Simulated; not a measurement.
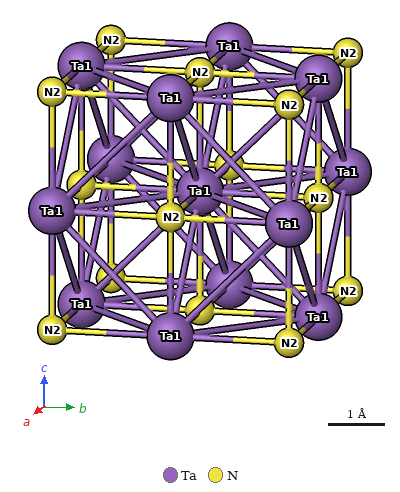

**Figure 1.** The structure as given in the input (ball-and-stick view of the cell 4 times as large as that of the calculation, set on its symmetry axes, seen slightly off an axis; atoms are numbered from 1 in the order of the input). An atom can appear more than once, as a periodic image.

## Single-point calculation of TaN

- system: TaN (Fm-3m, 2 atoms in the cell)
- method: DFT PBEsol, scalar-relativistic, plane waves, PAW, PAW set soft_1, no spin polarisation

The structure derives from an entry of the Crystallography Open Database. Figures and captions count atoms from 1; the log counts them from 0 in places.

Input file
```yaml
crystal:
  lattice:
    - [0.0, 2.179, 2.179]
    - [2.179, 0.0, 2.179]
    - [2.179, 2.179, 0.0]
  atoms:
    - { symbol: Ta, position: [0.5, 0.5, 0.5] }
    - { symbol: "N", position: [0.0, 0.0, 0.0] }
basis:
  ecutwfc: 520.0
kpoints:
  mp_grid: { grid: [8, 8, 8] }
hamiltonian:
  xc: pbesol
  pseudopotentials: { kind: paw, paw: { folder: soft_1 } }
scf:
  occupations: { method: gaussian, width: 0.1 }
output:
  forces: true
  stress: true
  eigenvalues: true
```

Run on 2 threads of Intel Xeon @ 2.50GHz (Skylake/Cascade Lake), 189 GiB of memory available, shared host.

Launch command:
```bash
dft run input.yaml --threads 2 --pin off --max-ram 4096MiB --backend cpu --events-out ev --progress --plain --runs-dir out
```

What the program printed
```
Warning: [file] the record states the generating functional pbe (its physics header spells it `PBE`), which answers neither for hamiltonian.xc's functional nor for the pbesol family's — results may be inconsistent (PPs are generated against a specific XC)
Warning: [file] the record states the generating functional pbe (its physics header spells it `PBE`), which answers neither for hamiltonian.xc's functional nor for the pbesol family's — results may be inconsistent (PPs are generated against a specific XC)
Engine: dft, x86_64-unknown-linux-gnu
Pseudopotentials: kind: paw
Pseudopotential: Ta, paw, valence charge 13, recommended cutoff 420 eV (normal), [file]
Pseudopotential: N, paw, valence charge 5, recommended cutoff 420 eV (normal), [file]
Functional definition: PBEsol
  exchange = pbesol_x
  correlation = pbesol_c
Crystal: 2 atoms, lattice volume = 20.692 Å³
Basis set: ecut = 520 eV, 537 PW (Γ), exchange–correlation on 48×48×48 points (8 copies of the dense FFT grid, shifted against one another)
Bands: 13, of which v1, the nominal top of the filled ones, is band 9 counted from 1 (8 counted from 0)
Symmetry: 48 space group operations
Space group: Fm-3m (ITA 225), of the structure as read, at distance tolerance 2.7e-5 Å
k-points: 29 of 512
Non-local potential: Ta, projectors of the file, l = 0: 3, l = 1: 2, l = 2: 2, l = 3: 1
Non-local potential: N, projectors of the file, l = 0: 2, l = 1: 2, l = 2: 1
PAW form: soft (Blöchl's): semilocal exchange-correlation on the pseudo side does not see the compensation charge
PAW frozen core: Ta, regenerated for the run's functional, and the local potential with it (the file was generated under x = pbe(κ = 0.804, μ = 0.2195149727645171), c = pbe(β = 0.06672455060314922))
PAW frozen core: N, regenerated for the run's functional, and the local potential with it (the file was generated under x = pbe(κ = 0.804, μ = 0.2195149727645171), c = pbe(β = 0.06672455060314922))
PAW one-centre angular grid: Ta, 590 points (default); XC on 64 Gauss nodes
PAW one-centre angular grid: N, 110 points (default); XC on 64 Gauss nodes
Initial density: superposition of atomic densities (chi_scale 0.1, normalization cell, long waves kept (reshape's long-wave potential 0.00 eV rms))
Initial wavefunctions: pseudopotential atomic-orbital guess
Functional: x = pbesol(κ = 0.804, μ = 0.12345679012345678), c = pbesol(β = 0.046)
SCF iter   1: F=—  HF=-10188.050652 eV  |F-HF|=—  |Δ(HF+E_count)|=         —  Δρ=4.91e-2  dr2=4.87e-1  ethr=3.10e-3  ⟨swp⟩=5.0  Hψ=4013  notcnv=0
automatic band count: the SCF goes on with 17 bands, as 13 were too few: the levels above may hold too much charge
preconditioner: auto → none  [metal: Δε(μ)=0.099 eV  Ē_g=16.144 eV  σ=0.100 eV  W_gap=0.48  n_scr=8 (ndim 8)  ℏωp=25.8 eV  f_vac=0.000  D(μ)=0.44/eV (n_scr^D=0)  sad-step TF]
SCF iter   2: F=—  HF=-10188.021687 eV  |F-HF|=—  |Δ(HF+E_count)|=   2.90e-2  Δρ=3.48e-2  dr2=2.80e-1  ethr=2.70e-3  ⟨swp⟩=1.0  Hψ=725  notcnv=0  defer=1
SCF iter   3: F=—  HF=-10187.957764 eV  |F-HF|=—  |Δ(HF+E_count)|=   6.39e-2  Δρ=3.14e-3  dr2=4.61e-4  ethr=1.55e-3  ⟨swp⟩=2.4  Hψ=670  notcnv=0  defer=5
SCF iter   4: F=—  HF=-10187.958054 eV  |F-HF|=—  |Δ(HF+E_count)|=   2.90e-4  Δρ=6.00e-4  dr2=9.06e-5  ethr=2.56e-6  ⟨swp⟩=2.6  Hψ=866  notcnv=0  defer=48
SCF iter   5: F=—  HF=-10187.958038 eV  |F-HF|=—  |Δ(HF+E_count)|=   1.60e-5  Δρ=4.95e-5  dr2=3.61e-7  ethr=5.04e-7  ⟨swp⟩=2.1  Hψ=539  notcnv=0  defer=54
SCF iter   6: F=-10187.958038 eV  HF=-10187.958038 eV  |F-HF|=3.48e-9  |Δ(HF+E_count)|=   8.82e-8  Δρ=5.75e-6  dr2=4.91e-9  ethr=5.56e-10  ⟨swp⟩=8.2  Hψ=2300  notcnv=0
SCF 1 converged in 6 iterations: F = -10187.958038 eV  dr2 = 4.91e-9
  greatest PAW one-centre occupation: 0.999 electrons in one spin orbital (limit 2), on the Ta atom at site 0 (counted from 0), in its partial waves of l = 0
SCF converged after 6 iterations
Free energy (F): -10187.958038 eV
Harris-Foulkes:  -10187.958038 eV  (|F-HF|=3.48e-9)
Internal energy: -10187.954888 eV  (E = F + TS)
E sigma→0 (E₀):  -10187.956463 eV
Entropy (-TS):   -0.003150 eV (-1.575 meV/atom)
Fermi energy:    22.110044 eV
--- Per-component energies (eV) ---
  E_band       = -38.033462
  E_kinetic    = 526.719706
  E_local      = -552.118028  (includes V_loc(G=0)·N_el)
  E_nonlocal   = 26.594964
  E_hartree    = 198.655701
  E_xc         = -379.689100
  E_vxc        = -311.114529  (∫ρ·V_xc dr)
  E_paw        = -8304.839409  (= ΣΔE_a)
  E_vpaw       = -125.428812  (= ΣTr[D̂ρ^β])
  E_aug_tail   = 0.000013  (compensation charges beyond the density's cutoff)
  E_ewald      = -1703.520548
  E_core_change = 0.241812  (= ΣΔE_core)
  E_smearing   = -0.003150  (= −TS)
  E_closure    = -0.000000  (closes the sum)
  Σ components = -10187.958038   (vs F -10187.958038, Δ=0.00e0)
--- Forces (eV/Å), atoms counted from 1 ---
  atom   1  Ta     0.00000000    -0.00000000     0.00000000
  atom   2  N     -0.00000000     0.00000000     0.00000000
  max |Σ_I F_I| component: 4.86e-29 eV/Å
--- Stress (GPa, compression-positive) ---
        4.377299      -0.000000       0.000000
       -0.000000       4.377299       0.000000
        0.000000       0.000000       4.377299
  P = ⅓ Tr σ = 4.3773 GPa (43.773 kbar)
--- Band table (eV; the first three rows and the last of 29) ---
  k-point 0: bands = ["-47.2912", "-13.5150", "-13.5150", "-13.5150", "3.0445", "18.1710", "18.1710", "18.1710", "19.8677", "19.8677", "19.8677", "22.1147", "22.1147", "23.8230", "31.1612", "46.7089", "46.7089"]
  k-point 1: bands = ["-47.2817", "-13.6667", "-13.5284", "-13.5284", "3.4372", "16.5899", "17.0807", "17.0807", "20.4137", "20.4137", "20.4589", "23.5171", "23.5171", "24.8522", "32.3164", "42.8218", "44.2243"]
  k-point 2: bands = ["-47.2587", "-14.0164", "-13.5606", "-13.5606", "4.4500", "14.2486", "15.6057", "15.6057", "21.2595", "21.6513", "21.6513", "26.1236", "26.1236", "26.6649", "34.4288", "39.5363", "39.9546"]
  k-point 28: bands = ["-47.2045", "-14.0855", "-14.0855", "-13.8633", "5.0404", "14.4258", "15.1779", "15.1779", "21.8654", "21.8654", "25.8240", "26.3951", "26.7798", "32.3296", "34.2391", "34.2391", "37.6279"]
```

Key numbers

```json
{"quantity": "outcome", "value": "converged"}
{"quantity": "space group (tolerance 0.01 Å)", "value": "Fm-3m (225)"}
{"quantity": "electrons treated", "value": "18"}
{"quantity": "free energy", "value": "−10187.9580 eV"}
{"quantity": "Fermi energy", "value": "22.110 eV"}
{"quantity": "gap on the k-point mesh", "value": "none (metallic)"}
{"quantity": "pressure", "value": "4.38 GPa"}
{"quantity": "largest force (length of the vector)", "value": "under 0.001 eV/Å"}
{"quantity": "wall time", "value": "1.6 s (CPU time 2.5 s)"}
{"quantity": "peak memory", "value": "0.31 GiB"}
```

Remarks

The program warns: the PAW datasets were made with another functional. Spin–orbit coupling is left out, which matters for Ta.
